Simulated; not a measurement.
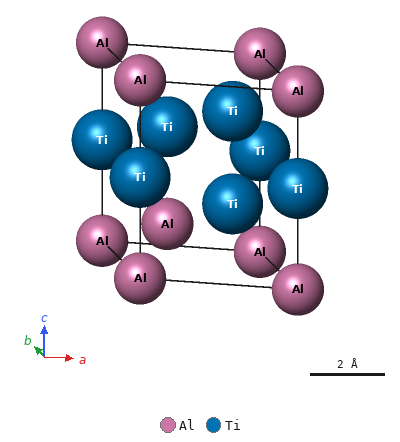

The input geometry (spheres-only view of the cell of the calculation, seen slightly off an axis).

# Single-point calculation of Ti2Al

The run: single-point calculation of Ti2Al (6 atoms in the cell). Method and program: DFT, PBEsol, paw_fr, spin-orbit coupling.

The structure derives from a Materials Project entry.

### Input file
```yaml
crystal:
  lattice:
    - [4.4917361665, 0.0, 0.0]
    - [-2.2458680833, 3.8899576272, 0.0]
    - [0.0, 0.0, 5.5586435461]
  atoms:
    - { symbol: Al, position: [0.0, 0.0, -0.0002458863] }
    - { symbol: Ti, position: [0.6666666667, 0.3333333333, 0.3496261464] }
    - { symbol: Al, position: [0.3333333333, 0.6666666667, 0.166912553] }
    - { symbol: Ti, position: [1.0, 0.0, 0.5095142573] }
    - { symbol: Ti, position: [0.6666666667, 0.3333333333, 0.8170405203] }
    - { symbol: Ti, position: [0.3333333333, 0.6666666667, 0.6571524093] }
basis:
  ecutwfc: 420
kpoints:
  mp_grid: { grid: [6, 6, 4] }
hamiltonian:
  xc: pbesol
  pseudopotentials: { kind: paw_fr }
scf:
  occupations: { method: gaussian, width: 0.1 }
  initial_density: { chi_scale: 0.0 }
output:
  forces: true
  eigenvalues: true
  stress: true
magnetization:
  noncollinear: true
  spin_orbit: true
```

Run as:
```bash
dft run input.yaml --threads 2 --pin off --max-ram 5120MiB --backend cpu --events-out ev --progress --plain --runs-dir out
```

### What the program printed
```
Engine: dft, aarch64-unknown-linux-gnu
Pseudopotentials: kind: paw_fr
Pseudopotential: Al, paw_fr, valence charge 3, recommended cutoff 420 eV (normal), Al.paw#standard-fr
Pseudopotential: Ti, paw_fr, valence charge 12, recommended cutoff 420 eV (normal), Ti.paw#standard-fr
Functional definition: PBEsol
  exchange = pbesol_x
  correlation = pbesol_c
non-collinear run that drives no moment, with spin-orbit: no starting moment large enough to seed its density (crystal.atoms[].spin), no starting occupations that ask for one, no magnetisation constraint and no magnetic field, so the semilocal B_xc is pinned to zero
Crystal: 6 atoms, lattice volume = 97.124 Å³
Basis set: ecut = 420 eV, 1873 PW (Γ), exchange–correlation on 64×64×80 points (8 copies of the dense FFT grid, shifted against one another)
Bands: 66, of which v1, the nominal top of the filled ones, is band 54 counted from 1 (53 counted from 0)
Symmetry: 12 space group operations + 12 with time reversal
Magnetic group: BNS 164.86 (UNI 1316), of the structure as read, at distance tolerance 4.6e-5 Å
k-points: 24 of 144
Projection manifold: j_resolved (fully-relativistic pseudo-atomic orbitals)
Non-local potential: Al, projectors of the file, l = 0: 2, l = 1: 4, l = 2: 2
Non-local potential: Ti, projectors of the file, l = 0: 3, l = 1: 4, l = 2: 6, l = 3: 2
PAW form: soft (Blöchl's): semilocal exchange-correlation on the pseudo side does not see the compensation charge
PAW frozen core: Al, regenerated for the run's functional, and the local potential with it (the file was generated under x = pbe(κ = 0.804, μ = 0.2195149727645171), c = pbe(β = 0.06672455060314922))
PAW frozen core: Ti, regenerated for the run's functional, and the local potential with it (the file was generated under x = pbe(κ = 0.804, μ = 0.2195149727645171), c = pbe(β = 0.06672455060314922))
PAW one-centre angular grid: Al, 110 points (default); XC on 64 Gauss nodes
PAW one-centre angular grid: Ti, 590 points (default); XC on 96 Gauss nodes
Initial density: superposition of atomic densities (chi_scale 0, normalization cell)
Initial wavefunctions: pseudopotential atomic-orbital guess
Functional: x = pbesol(κ = 0.804, μ = 0.12345679012345678), c = pbesol(β = 0.046)
SCF iter   1: F=—  HF=-10947.329557 eV  |F-HF|=—  |Δ(HF+E_count)|=         —  Δρ=5.33e-2  dr2=7.55e0  dr2_m=0.00e0 (ungated)  ethr=3.10e-3  |M|=0.00e0 ∫|m|=0.00e0 μB  |m|>n=0.0e0 m-floor=0.0e0 τ_xc=0.0e0  β_m=0.30  ⟨swp⟩=5.3  Hψ=3951  notcnv=0
preconditioner: auto → Kerker (q_TF=auto, 2.474 Å⁻¹)  [metal: Δε(μ)=0.017 eV  Ē_g=3.405 eV  σ=0.100 eV  W_gap=0.09  n_scr=22 (ndim 8)  ℏωp=17.7 eV  f_vac=0.000  D(μ)=8.71/eV (n_scr^D=108)]
spin=Noncollinear: Kerker preconditioning applied to the charge; magnetization (m_x, m_y, m_z) channels mix plain (no charge-response kernel on spin).
SCF iter   2: F=—  HF=-10946.597881 eV  |F-HF|=—  |Δ(HF+E_count)|=   7.32e-1  Δρ=3.70e-2  dr2=3.19e0  dr2_m=0.00e0 (ungated)  ethr=3.10e-3  |M|=0.00e0 ∫|m|=0.00e0 μB  |m|>n=0.0e0 m-floor=0.0e0 τ_xc=0.0e0  β_m=0.41  ⟨swp⟩=2.8  Hψ=1217  notcnv=0  defer=74
SCF iter   3: F=—  HF=-10946.160070 eV  |F-HF|=—  |Δ(HF+E_count)|=   4.38e-1  Δρ=2.83e-2  dr2=2.66e0  dr2_m=0.00e0 (ungated)  ethr=3.10e-3  |M|=0.00e0 ∫|m|=0.00e0 μB  |m|>n=0.0e0 m-floor=0.0e0 τ_xc=0.0e0  β_m=0.46  ⟨swp⟩=2.4  Hψ=1140  notcnv=0  defer=74
SCF iter   4: F=—  HF=-10945.763505 eV  |F-HF|=—  |Δ(HF+E_count)|=   3.97e-1  Δρ=6.89e-3  dr2=9.20e-2  dr2_m=0.00e0 (ungated)  ethr=3.10e-3  |M|=0.00e0 ∫|m|=0.00e0 μB  |m|>n=0.0e0 m-floor=0.0e0 τ_xc=0.0e0  β_m=0.55  ⟨swp⟩=2.2  Hψ=1152  notcnv=0  defer=74
SCF iter   5: F=—  HF=-10945.742452 eV  |F-HF|=—  |Δ(HF+E_count)|=   2.11e-2  Δρ=2.61e-3  dr2=8.12e-3  dr2_m=0.00e0 (ungated)  ethr=1.70e-4  |M|=0.00e0 ∫|m|=0.00e0 μB  |m|>n=0.0e0 m-floor=0.0e0 τ_xc=0.0e0  β_m=0.78  ⟨swp⟩=2.1  Hψ=1256  notcnv=0  defer=76
SCF iter   6: F=—  HF=-10945.739271 eV  |F-HF|=—  |Δ(HF+E_count)|=   3.18e-3  Δρ=1.51e-3  dr2=4.64e-3  dr2_m=0.00e0 (ungated)  ethr=1.50e-5  |M|=0.00e0 ∫|m|=0.00e0 μB  |m|>n=0.0e0 m-floor=0.0e0 τ_xc=0.0e0  β_m=0.74  ⟨swp⟩=2.0  Hψ=1021  notcnv=0  defer=76
SCF iter   7: F=—  HF=-10945.738862 eV  |F-HF|=—  |Δ(HF+E_count)|=   4.08e-4  Δρ=1.83e-4  dr2=5.08e-5  dr2_m=0.00e0 (ungated)  ethr=8.59e-6  |M|=0.00e0 ∫|m|=0.00e0 μB  |m|>n=0.0e0 m-floor=0.0e0 τ_xc=0.0e0  β_m=0.84  ⟨swp⟩=2.0  Hψ=856  notcnv=0  defer=76
SCF iter   8: F=—  HF=-10945.738919 eV  |F-HF|=—  |Δ(HF+E_count)|=   5.61e-5  Δρ=4.19e-5  dr2=1.57e-6  dr2_m=0.00e0 (ungated)  ethr=9.41e-8  |M|=0.00e0 ∫|m|=0.00e0 μB  |m|>n=0.0e0 m-floor=0.0e0 τ_xc=0.0e0  β_m=0.88  ⟨swp⟩=2.0  Hψ=1001  notcnv=0  defer=76
SCF iter   9: F=—  HF=-10945.738918 eV  |F-HF|=—  |Δ(HF+E_count)|=   4.01e-7  Δρ=1.51e-5  dr2=3.09e-7  dr2_m=0.00e0 (ungated)  ethr=2.90e-9  |M|=0.00e0 ∫|m|=0.00e0 μB  |m|>n=0.0e0 m-floor=0.0e0 τ_xc=0.0e0  β_m=0.94  ⟨swp⟩=2.1  Hψ=1304  notcnv=0  defer=76
SCF iter  10: F=-10945.738918 eV  HF=-10945.738918 eV  |F-HF|=9.16e-8  |Δ(HF+E_count)|=   3.42e-8  Δρ=7.24e-6  dr2=9.59e-8  dr2_m=0.00e0 (ungated)  ethr=1.85e-10  |M|=0.00e0 ∫|m|=0.00e0 μB  |m|>n=0.0e0 m-floor=0.0e0 τ_xc=0.0e0  ⟨swp⟩=12.0  Hψ=3057  notcnv=0
SCF 1 converged in 10 iterations: F = -10945.738918 eV  dr2 = 9.59e-8
  greatest PAW one-centre occupation: 0.999 electrons in one spin orbital (limit 2), on the Ti atom at site 5 (counted from 0), in its partial waves of l = 0
```

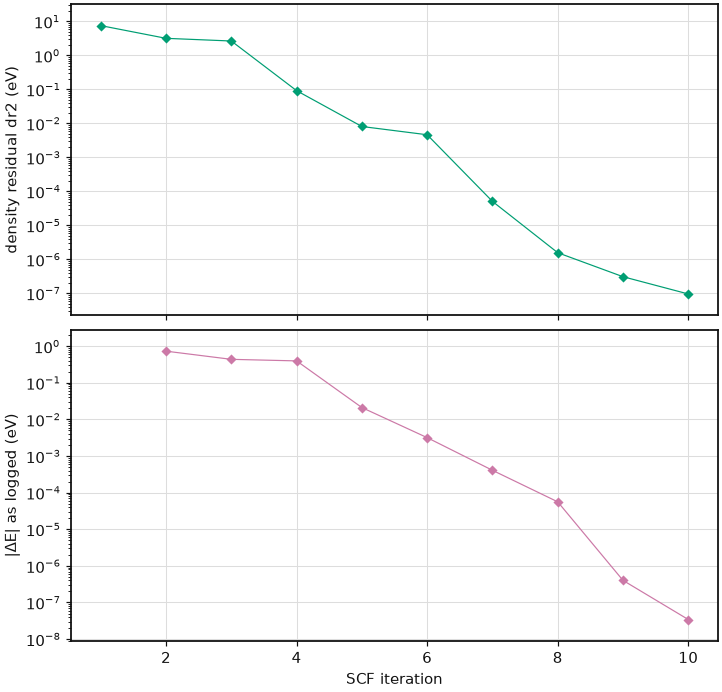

Convergence of the self-consistent field: density residual dr2 and size of the energy change against the SCF iteration. The residual falls at every step.

```
SCF converged after 10 iterations
Magnetization: |M| = 0.0000 μB,  M = (+0.0000, +0.0000, +0.0000) μB
Absolute magnetization: 0.0000 μB (∫|m|)
  site 0: m = (+0.0000, +0.0000, +0.0000) μB, |m| = 0.0000 μB  (R = 1.12 Å)
  site 1: m = (+0.0000, +0.0000, +0.0000) μB, |m| = 0.0000 μB  (R = 1.07 Å)
  site 2: m = (+0.0000, +0.0000, +0.0000) μB, |m| = 0.0000 μB  (R = 1.12 Å)
  site 3: m = (+0.0000, +0.0000, +0.0000) μB, |m| = 0.0000 μB  (R = 1.12 Å)
  site 4: m = (+0.0000, +0.0000, +0.0000) μB, |m| = 0.0000 μB  (R = 1.07 Å)
  site 5: m = (+0.0000, +0.0000, +0.0000) μB, |m| = 0.0000 μB  (R = 1.12 Å)
Free energy (F): -10945.738918 eV
Harris-Foulkes:  -10945.738918 eV  (|F-HF|=9.16e-8)
Internal energy: -10945.706330 eV  (E = F + TS)
E sigma→0 (E₀):  -10945.722624 eV
Entropy (-TS):   -0.032588 eV (-5.431 meV/atom)
Fermi energy:    12.034112 eV
--- Per-component energies (eV) ---
  E_band       = -631.192033
  E_kinetic    = 1142.327203
  E_local      = -4255.079661  (includes V_loc(G=0)·N_el)
  E_nonlocal   = 60.402153
  E_hartree    = 1830.365579
  E_xc         = -467.694462
  E_vxc        = -547.141329  (∫ρ·V_xc dr)
  E_paw        = -5001.838608  (= ΣΔE_a)
  E_vpaw       = -692.433605  (= ΣTr[D̂ρ^β])
  E_aug_tail   = 0.000472  (compensation charges beyond the density's cutoff)
  E_ewald      = -4254.786898
  E_core_change = 0.597891  (= ΣΔE_core)
  E_smearing   = -0.032588  (= −TS)
  E_closure    = 0.000000  (closes the sum)
  Σ components = -10945.738918   (vs F -10945.738918, Δ=0.00e0)
--- Forces (eV/Å), atoms counted from 1 ---
  atom   1  Al    -0.00000000     0.00000000     0.02044048
  atom   2  Ti     0.00000000    -0.00000000    -0.03454054
  atom   3  Al     0.00000000    -0.00000000    -0.02044048
  atom   4  Ti     0.00000000     0.00000000    -0.05833652
  atom   5  Ti    -0.00000000     0.00000000     0.03454054
  atom   6  Ti    -0.00000000     0.00000000     0.05833652
  max |Σ_I F_I| component: 3.59e-17 eV/Å
--- Stress (GPa, compression-positive) ---
       -0.074819      -0.000000      -0.000000
       -0.000000      -0.074819       0.000000
       -0.000000       0.000000       0.155059
  P = ⅓ Tr σ = 0.0018 GPa (0.018 kbar)
--- Band table (eV; the first three rows and the last of 24) ---
  k-point 0: bands = ["-44.2408", "-44.2408", "-44.1262", "-44.1262", "-44.0578", "-44.0578", "-43.9518", "-43.9518", "-21.1330", "-21.1330", "-21.0693", "-21.0693", "-20.9876", "-20.9876", "-20.7289", "-20.7289", "-20.5165", "-20.5165", "-20.4972", "-20.4972", "-20.4751", "-20.4751", "-20.3059", "-20.3059", "-20.2316", "-20.2316", "-20.1964", "-20.1964", "-20.0084", "-20.0084", "-19.9055", "-19.9055", "3.5142", "3.5142", "8.2598", "8.2598", "9.1101", "9.1101", "10.1996", "10.1996", "10.2023", "10.2023", "10.2151", "10.2151", "10.2272", "10.2272", "11.0460", "11.0460", "11.2570", "11.2570", "11.2631", "11.2631", "11.7122", "11.7122", "12.1655", "12.1655", "12.1693", "12.1693", "12.3185", "12.3185", "12.3474", "12.3474", "14.3073", "14.3073", "14.5330", "14.5330"]
  k-point 1: bands = ["-44.2349", "-44.2349", "-44.1338", "-44.1338", "-44.0556", "-44.0556", "-43.9524", "-43.9524", "-21.1178", "-21.1178", "-21.0709", "-21.0709", "-20.9732", "-20.9732", "-20.7315", "-20.7315", "-20.5119", "-20.5119", "-20.4983", "-20.4983", "-20.4489", "-20.4489", "-20.3060", "-20.3060", "-20.2367", "-20.2367", "-20.2172", "-20.2172", "-20.0440", "-20.0440", "-19.9041", "-19.9041", "3.7583", "3.7583", "7.0833", "7.0833", "9.7611", "9.7611", "9.7656", "9.7656", "10.1002", "10.1002", "10.7312", "10.7312", "10.7427", "10.7427", "11.0588", "11.0588", "11.2767", "11.2767", "11.2877", "11.2877", "12.1346", "12.1346", "12.1522", "12.1522", "12.2510", "12.2510", "12.3909", "12.3909", "12.3965", "12.3965", "14.3676", "14.3676", "14.6034", "14.6034"]
  k-point 2: bands = ["-44.2280", "-44.2280", "-44.1420", "-44.1420", "-44.0538", "-44.0538", "-43.9530", "-43.9530", "-21.1035", "-21.1035", "-21.0730", "-21.0730", "-20.9567", "-20.9567", "-20.7342", "-20.7342", "-20.5052", "-20.5052", "-20.5013", "-20.5013", "-20.4028", "-20.4028", "-20.3057", "-20.3057", "-20.2634", "-20.2634", "-20.2418", "-20.2418", "-20.0753", "-20.0753", "-19.9027", "-19.9027", "4.0996", "4.0996", "6.2703", "6.2703", "9.5903", "9.5903", "9.5937", "9.5937", "10.8515", "10.8515", "10.9631", "10.9631", "11.0110", "11.0110", "11.0260", "11.0260", "11.2864", "11.2864", "11.3015", "11.3015", "12.0311", "12.0311", "12.0464", "12.0464", "12.5270", "12.5270", "12.5312", "12.5312", "13.3154", "13.3154", "13.3920", "13.3920", "14.2403", "14.2403"]
  k-point 23: bands = ["-44.1838", "-44.1838", "-44.1295", "-44.1295", "-44.0323", "-44.0323", "-44.0323", "-44.0323", "-21.0855", "-21.0855", "-21.0232", "-21.0232", "-20.9741", "-20.9741", "-20.9738", "-20.9738", "-20.4931", "-20.4931", "-20.4084", "-20.4084", "-20.3615", "-20.3615", "-20.3262", "-20.3262", "-20.2477", "-20.2477", "-20.1169", "-20.1169", "-20.0460", "-20.0460", "-20.0159", "-20.0159", "6.4564", "6.4564", "6.4627", "6.4627", "8.1621", "8.1621", "8.9005", "8.9005", "8.9033", "8.9033", "10.0142", "10.0142", "10.9777", "10.9777", "10.9780", "10.9780", "12.1152", "12.1152", "12.1599", "12.1599", "12.1620", "12.1620", "12.2481", "12.2481", "12.4234", "12.4234", "12.4850", "12.4850", "12.5046", "12.5046", "13.5594", "13.5594", "13.5671", "13.5671"]
```

### Summary

| quantity | value |
| --- | --- |
| outcome | converged |
| space group (tolerance 0.01 Å) | P-3m1 (164) |
| electrons treated | 54 |
| free energy | −10945.7389 eV |
| Fermi energy | 12.034 eV |
| gap on the k-point mesh | none (metallic) |
| net moment of the cell | 0.00 μB |
| integrated absolute moment | 0.00 μB |
| pressure | 0.00 GPa |
| largest force (length of the vector) | 0.058 eV/Å |
| hardware | 2 threads of Arm Neoverse V2, 24 GiB of memory available, shared host |
| wall time | 14 s (CPU time 27 s) |
| peak memory | 0.71 GiB |

### Notes

Settings chosen away from the usual ones: kpoints.mp_grid.grid set to [6, 6, 4] (from [9, 9, 6]); hamiltonian.pseudopotentials set to {"kind": "paw_fr"}; magnetization set to {"noncollinear": true, "spin_orbit": true}; scf.initial_density.chi_scale set to 0.0. These settings are looser than, or depart from, a standard set-up, so the numbers are not reference values for this system.
